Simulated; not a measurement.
# Magnetic order in a calculation of Cs₂CuF₄

Cs₂CuF₄ (space group I4/mmm, No. 139). Collinear spins, PBEsol+U. Red arrows stand for moments up, blue ones for moments down; the arrows' direction in space is only a way to draw them. Other atoms are drawn small. Thin lines mark a cell that repeats in the calculation.

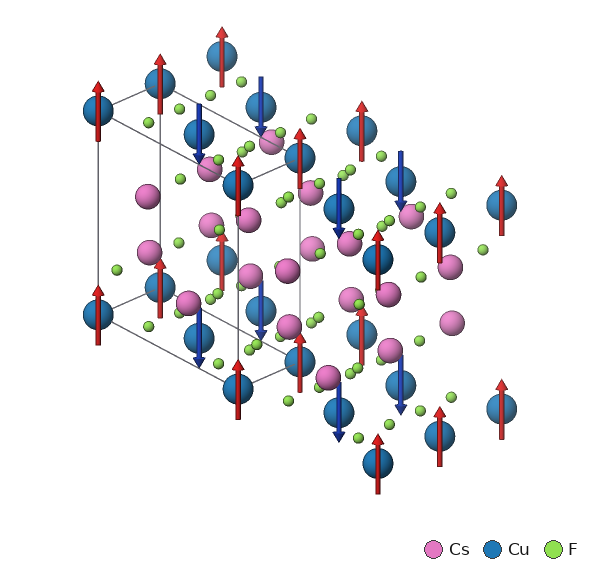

The Cu atoms carry 0.75 μB each, as the program attributes them to the atoms. Counted once each, as many moments point up as down, so the order is antiferromagnetic; the picture shows some atoms more than once. Seen from any one Cu atom, all four Cu at 4.32 Å are antiparallel; all four Cu at 6.11 Å are parallel. Whether this order is the lowest in energy takes runs of other orders to tell.

Run time: 73 s on 4 threads of Arm Neoverse V1, shared host (SCF, PBEsol+U, spin-polarised, Cs2CuF4, 14 atoms, k-mesh 10×10×5, cutoff 420 eV).
